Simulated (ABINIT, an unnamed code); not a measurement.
# Excitons of Mg3ZnO4 (Pm-3m): kernels and approximations, part 3 of 3

Aim: the absorption spectrum of Mg3ZnO4 (Pm-3m) with electron-hole interaction, and what each part of the kernel does.

ABINIT 10.8.3 and the unnamed code; PBEsol and many-body steps on it, plane waves. Known limits of the many-body steps: not at the basis limit; d shell near the gap, gap tends to lie low; coarse k mesh; bindings not settled in the k mesh.

So far. Step 12 (Empty states on the mesh, 4×4×4 mesh, 57 bands): On this mesh the gap is 2.415 eV.

## 13. Denser, shifted k mesh (4×4×4)

This step: Bethe-Salpeter equation on PBEsol with a scissors shift, plane waves, norm-conserving pseudopotentials.

run.abi reads:

```
acell 3*1.0 Angstrom
rprim 
  4.280077750000 0.000000000000 0.000000000000
  0.000000000000 4.280077750000 0.000000000000
  0.000000000000 0.000000000000 4.280077750000
ntypat 3
znucl 12 30 8
natom 8
typat 1 1 1 2 3 3 3 3
xred 
  0.000000000000 0.500000000000 0.500000000000
  0.500000000000 0.000000000000 0.500000000000
  0.500000000000 0.500000000000 0.000000000000
  0.000000000000 0.000000000000 0.000000000000
  0.500000000000 0.000000000000 0.000000000000
  0.500000000000 0.500000000000 0.500000000000
  0.000000000000 0.000000000000 0.500000000000
  0.000000000000 0.500000000000 0.000000000000
pp_dirpath "pseudos"
pseudos "Mg.upf, Zn.upf, O.upf"
ecut 38
ngkpt 4 4 4
nshiftk 1
shiftk 0.11 0.21 0.31
kptopt 3
chksymbreak 0
istwfk *1
occopt 1
irdwfk 1
optdriver 99
bs_calctype 1
mbpt_sciss 1.907 eV
bs_loband 24
nband 41
bs_exchange_term 1
bs_coulomb_term 21
bs_coupling 0
bs_algorithm 2
bs_freq_mesh 0 11 0.1 eV
zcut 0.15 eV
ecuteps 3
ecutwfn 19
inclvkb 2
mdf_epsinf 3.87
irdden 1
bs_haydock_niter 300
bs_haydock_tol -0.02 0
indata_prefix "in"
outdata_prefix "out"
tmpdata_prefix "tmp"
```

The run is started by

```sh
$ OMP_NUM_THREADS=1 mpirun -n 4 abinit run.abi > log
```

Numbers of over 12 decimals in the logs are rounded to 6 here.

Output:

```text
.Version 10.8.3 of ABINIT. v10.8.2 released Aug 2026.

 Symmetries : space group Pm -3 m (#221); Bravais cP (primitive cubic)
[... echo of the input left out ...]
== DATASET  1 ==================================================================
-   mpi_nproc: 4, omp_nthreads: 1 (-1 if OMP is not activated)

--- !DatasetInfo
iteration_state: {dtset: 1, }
dimensions: {natom: 8, nkpt: 64, mband: 41, nsppol: 1, nspinor: 1, nspden: 1, mpw: 2106, }
cutoff_energies: {ecut:  19.0, pawecutdg:  -1.0, }
[...]
0.1000   2.7721   0.0014   2.3843   0.0006   2.7239   0.0011
   0.2000   2.7734   0.0027   2.3848   0.0011   2.7250   0.0023
[...]
0.8000   2.8013   0.0115   2.3962   0.0046   2.7480   0.0094
   0.9000   2.8095   0.0131   2.3995   0.0052   2.7546   0.0106

== END DATASET(S) ==============================================================
================================================================================

 -outvars: echo values of variables after computation  --------
           etotal      0.0000000000E+00
            nband          41
             nkpt          64
          spgroup         221
 [... the other variables as echoed above ...]

 Calculation completed.
```

Numbers from this step:

* direct gap of the transition levels: 5.272 eV
* transitions in the window: 3584
* Coulomb term of one mesh cell: 0.6177 eV

The ε₂ has structure finer than the step of the table below, so its rows give means over 1 eV, whole bins alone (the curve runs from 0 to 10.9 eV). Peaks (eV: height): BSE 4.7: 2.43, 6.4: 4.27, 9.1: 3.57; no electron-hole interaction 5.3: 1.06, 8.3: 3.57; Kohn-Sham, no shift 3.4: 1.05, 6.4: 3.56, 8.9: 3.76, 10.8: 3.11.

Mean over the three Cartesian directions of q; broadening 0.15 eV; transition window only. Limits: finite bands, cutoff and mesh; d shell near the gap, gap tends to lie low; exciton not shown settled in the k mesh. The ε₂ by photon energy; means over each step:

```csv
photon energy (eV),BSE,no electron-hole interaction,"Kohn-Sham, no shift"
1,0.0121,0.00588,0.0152
2,0.0295,0.0132,0.0433
3,0.0673,0.0250,0.378
4,0.344,0.0539,0.849
5,1.98,0.448,1.78
6,3.55,0.906,2.71
7,3.15,1.89,2.46
8,2.26,2.75,2.69
9,2.97,2.39,3.24
10,1.51,2.82,2.11
```

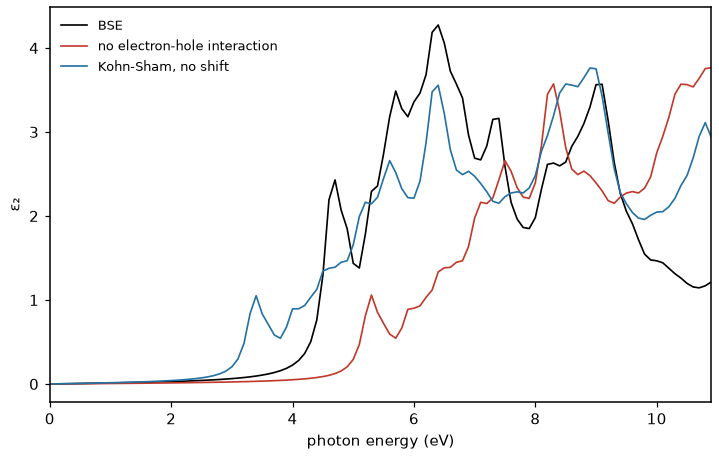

ε₂ against photon energy.

## 14. Negative scissors

run.abi, as its differences from that of step 13:

```diff
@@ -21,6 +21,6 @@
 ecut 38
-ngkpt 4 4 4
+ngkpt 2 2 2
 nshiftk 1
-shiftk 0.11 0.21 0.31
-kptopt 3
+shiftk 0 0 0
+kptopt 1
 chksymbreak 0
@@ -31,18 +31,15 @@
 bs_calctype 1
-mbpt_sciss 1.907 eV
-bs_loband 24
-nband 41
+mbpt_sciss -3.0 eV
+bs_loband 30
+nband 39
 bs_exchange_term 1
-bs_coulomb_term 21
+bs_coulomb_term 11
 bs_coupling 0
-bs_algorithm 2
-bs_freq_mesh 0 11 0.1 eV
+bs_algorithm 1
+bs_freq_mesh 0 3 0.05 eV
 zcut 0.15 eV
-ecuteps 3
+ecuteps 3.6
 ecutwfn 19
 inclvkb 2
-mdf_epsinf 3.87
-irdden 1
-bs_haydock_niter 300
-bs_haydock_tol -0.02 0
+irdscr 1
 indata_prefix "in"
```

Output:

```text
.Version 10.8.3 of ABINIT. v10.8.2 released Aug 2026.

 Symmetries : space group Pm -3 m (#221); Bravais cP (primitive cubic)
================================================================================
 Values of the parameters that define the memory need of the present run
     intxc =       0    ionmov =       0      iscf =       7    lmnmax =       6
     lnmax =       6     mgfft =      32  mpssoang =       3    mqgrid =    3001
     natom =       8  nloc_mem =       1    nspden =       1   nspinor =       1
    nsppol =       1      nsym =      48    n1xccc =    2501    ntypat =       3
    occopt =       1   xclevel =       2
-    mband =          39        mffmem =           1         mkmem =           1
       mpw =        2176          nfft =       32768          nkpt =           4
================================================================================
  Rough estimation (10% accuracy) of disk space for files :
================================================================================

--------------------------------------------------------------------------------
------------- Echo of variables that govern the present computation ------------
--------------------------------------------------------------------------------
 -outvars: echo values of preprocessed input variables --------
            acell      1.8897261259E+00  1.8897261259E+00  1.8897261259E+00 Bohr

     bs_algorithm           1
     bs_freq_mesh      0.00000000E+00  1.10247967E-01  1.83746611E-03 Hartree
        bs_loband          30
      chksymbreak           0
             ecut      1.90000000E+01 Hartree
          ecuteps      3.60000000E+00 Hartree
          ecutwfn      1.90000000E+01 Hartree
-          fftalg         312
           irdscr           1
[...]
q = (  0.000000  1.287273  0.000000) [r.l.u.]
 q = (  0.000000  0.000000  1.287273) [r.l.u.]
 q = (  1.287273  0.000000  0.000000) [r.l.u.]
 q = (  0.000000  1.287273  0.000000) [r.l.u.]
 q = (  0.000000  0.000000  1.287273) [r.l.u.]
 Number of electrons calculated from density =   73.7160; Expected =   74.0000
 average of density, n =  0.139319
 r_s =    1.1966
 omega_plasma =   36.0048 [eV]

. Writing resonant excitonic Hamiltonian on file out_BSR; file size=   0.00 [Gb].
 Direct diagonalization of the resonant excitonic Hamiltonian, Matrix size= 128
. Using LAPACK sequential version.
 Excitonic eigenvalues in eV up to n=   32
  -0.86354  -0.86312  -0.86202   0.37249   0.37392   0.37471   0.55984   0.56236
   2.04174   2.07322   2.10396   2.11869   2.81853   2.82127   2.82494   2.82905
   2.83149   2.83282   2.83313   2.83364   2.83416   3.12897   3.14597   3.15188
   3.20598   3.20918   3.21307   3.21475   3.47212   3.47585   3.47834   3.48503

 First excitonic eigenvalue=   -0.86 [eV]
 Last  excitonic eigenvalue=    6.86 [eV]

 GW  direct gap       0.00  0.00 [eV]
 EXC direct gap       0.37  0.00 [eV]
 EXC binding energy  -0.37  0.00 [eV]

 Excitonic eigenvalues up to the GW energy gap [eV]

 Macroscopic dielectric function:
 omega [eV] <KS_RPA_nlf>  <GW_RPA_nlf>  <BSE>
   0.0000   2.8731   0.0000  12.5192   0.0000  -1.3325   0.0000
   0.0500   2.8734   0.0020  11.0145   4.5437  -1.3419  -0.0607
   0.1000   2.8744   0.0039   7.3025   7.0221  -1.3705  -0.1227
[...]
0.4000   2.8942   0.0162   1.1235   1.2305  -2.0954  -0.5853
   0.4500   2.8999   0.0184   1.3046   0.9106  -2.4182  -0.6906

 Writing KS-RPA macroscopic dielectric function without local fields to file: out_RPA_NLF_MDF
 Writing GW-RPA macroscopic dielectric function without local fields to file: out_GW_NLF_MDF
 Writing EXC Macroscopic dielectric function to file: out_EXC_MDF

--- !ERROR
message: |
    The integral of the imaginary of dielectric function is negative !!!

--- !ERROR
message: |
    The integral of the imaginary of dielectric function is negative !!!

--- from the log ---
The integral of the imaginary of dielectric function is negative !!!
```

The run stopped with an error.

The program's words: The integral of the imaginary of dielectric function is negative !!!

The fault put into this input: negative scissors.

## 15. The runs together

```csv
run,mesh,transitions,broadening (eV),direct gap (eV),lowest state (eV),binding (eV),mesh cell's term (eV),tallest peak (eV),height
excitons,2×2×2,448,0.15,4.999,4.035,0.964,1.080,4.00,13.4
triplet (no exchange term),2×2×2,144,0.15,4.999,3.994,1.005,1.080,-,-
beyond Tamm-Dancoff,2×2×2,144,0.15,4.999,4.040,0.959,1.080,4.05,13.0
model screening,2×2×2,448,0.15,4.999,-,-,1.235,3.90,13.8
"denser, shifted k mesh (4×4×4)",4×4×4,3584,0.15,5.272,-,-,0.618,6.40,4.27
"denser, shifted k mesh (4×4×4)",4×4×4,3584,0.15,5.272,-,-,0.618,6.40,4.27
```

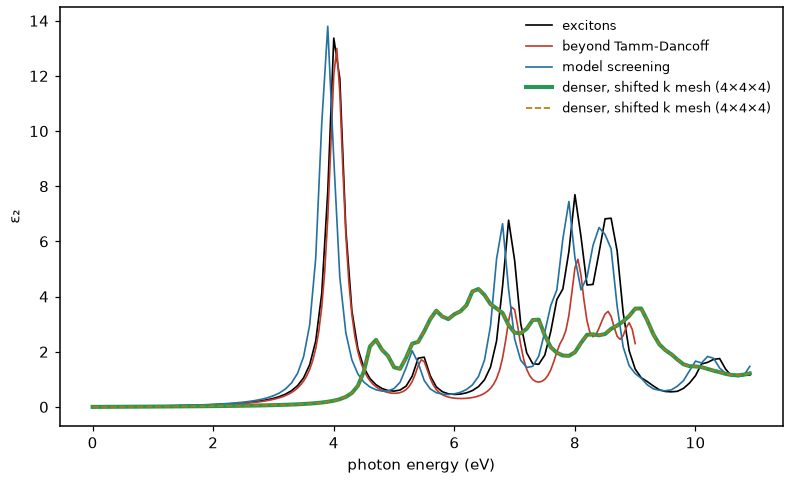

The spectra of the runs.

## 16. Summary of results

```
excitons                       : lowest state 4.035 eV (not settled in the k mesh)
triplet (no exchange term)     : lowest state 3.994 eV (not settled in the k mesh)
beyond Tamm-Dancoff            : lowest state 4.040 eV (not settled in the k mesh)
model screening                : tallest peak 3.9 eV
denser, shifted k mesh (4×4×4) : tallest peak 6.4 eV
denser, shifted k mesh (4×4×4) : tallest peak 6.4 eV
```

What this shows: On the 2×2×2 mesh the lowest exciton lies at 4.035 eV, 0.964 eV below the direct gap; one cell of the mesh carries a screened Coulomb term of 1.08 eV, so this binding is not shown settled. Triplet (no exchange term), against «excitons (2×2×2)»: the lowest state moves by −0.042 eV (keys changed: bs_loband, nband, bs_exchange_term and bs_freq_mesh). Triplets are dark. Beyond Tamm-Dancoff, against «excitons (2×2×2)»: the lowest state stays within 0.01 eV (keys changed: bs_loband, nband, bs_coupling and bs_freq_mesh). Model screening, against «excitons (2×2×2)»: the tallest peak goes from 4.00 eV to 3.90 eV (keys changed: bs_coulomb_term, bs_algorithm, irdscr, mdf_epsinf, irdden, bs_haydock_niter and bs_haydock_tol). Denser, shifted k mesh (4×4×4), against «model screening (2×2×2)»: the tallest peak goes from 3.90 eV to 6.40 eV (keys changed: ngkpt, shiftk, kptopt and ecuteps). Denser, shifted k mesh (4×4×4), against «denser, shifted k mesh (4×4×4)»: the tallest peak stays. For «beyond Tamm-Dancoff» the program prints the energy to 0.01 eV alone, so further digits and smaller shifts mean nothing. A rigid shift treats all transitions alike. In the G0W0 table the openings from the upper filled bands to the empty bands at the same k run from +1.82 to +2.15 eV (median +2.06), where the shift is +1.91 eV, so peaks stand off by such differences. Lines within a few meV of each other can be one level split by numerical noise, or distinct levels. Screening is static and electronic alone, and only transitions inside the band window count. The 2×2×2 mesh is coarse for this cell, which bears on the long-range parts of exchange and screening. A d shell, filled or nearly so, lies near the gap. One-shot GW converges very slowly in bands there, not always from below, and on a semilocal start the gap tends to come out low; starts rich in exact exchange can overshoot instead.

[Paths, hosts, dates, memory and timing lines, banners, echoed tables and standing remarks are left out of the program output.]

[Logs are printed without paths, hosts, clocks, repeated set-up lines and the standing remarks that a program may print on its own settings, such as how far it seeks lower states.]

[Runs of the session that timed out or met a known fault of the program may be left out.]

[Hosts, paths, dates, database ids (printed as entryN), source tags and the programs' standing remarks are cut or masked in the printed files.]

[G0W0 gaps are taken among the corrected bands and points alone; a level outside them can change the order at an edge.]

[Where the unnamed code stands beside ABINIT at settings called matched, ABINIT's density can come from a denser mesh and the files from another edition; pairs whose starting gaps differed by over 0.03 eV were left out, so agreement reads better than it is.]
